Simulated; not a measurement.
```cif
data_structure
_symmetry_space_group_name_H-M 'P 1'
_symmetry_Int_Tables_number 1
_cell_length_a 4.2339
_cell_length_b 4.2339
_cell_length_c 2.8303
_cell_angle_alpha 90.000
_cell_angle_beta 90.000
_cell_angle_gamma 120.000
_cell_volume 43.94
loop_
_atom_site_label
_atom_site_type_symbol
_atom_site_fract_x
_atom_site_fract_y
_atom_site_fract_z
_atom_site_occupancy
Li1 Li 0.33333 0.66667 0.50000 1
Li2 Li 0.66667 0.33333 0.50000 1
Pd1 Pd 0.00000 0.00000 0.00000 1
```

Space group P6/mmm; computed pressure about −4 GPa in this cell.

Method: DFT PBEsol, scalar-relativistic, plane waves, PAW.

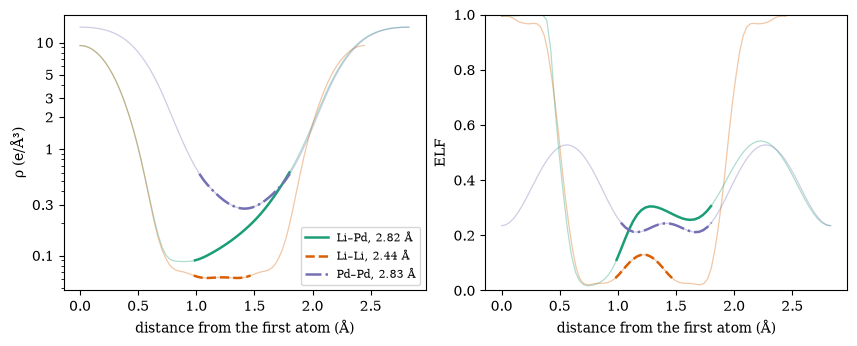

Li2Pd. Valence charge density (pseudo) and ELF along straight lines between neighbouring atoms. Thin, pale parts lie inside the atomic spheres.

Core electrons are frozen (PAW), and the valence fields are smoothed inside the atomic spheres.

Question: Compare the contacts.

Answer: Li–Pd (2.82 Å): ρ is about 0.17 e/Å³ halfway; the ELF is about 0.30 at the midpoint; no shared electron pair shows on this line.
Li–Li (2.44 Å): the density is about 0.06 e/Å³ at the midpoint; the ELF is about 0.15 at the midpoint (no localised pair shows between them).
Pd–Pd (2.83 Å): ρ at the midpoint is about 0.28 e/Å³; the ELF is about 0.25 at the midpoint (no shared electron pair shows on this line).

Cost: the PBEsol single point behind this (3 atoms in its input) took 18 s on one thread of Arm Neoverse N1, with a peak memory of 0.4 GiB. The command was `dft run input.yaml --threads 1 --pin off --max-ram 2048MiB --backend cpu --events-out ev --progress --plain --runs-dir out`. The host was shared, and the program was a development build.
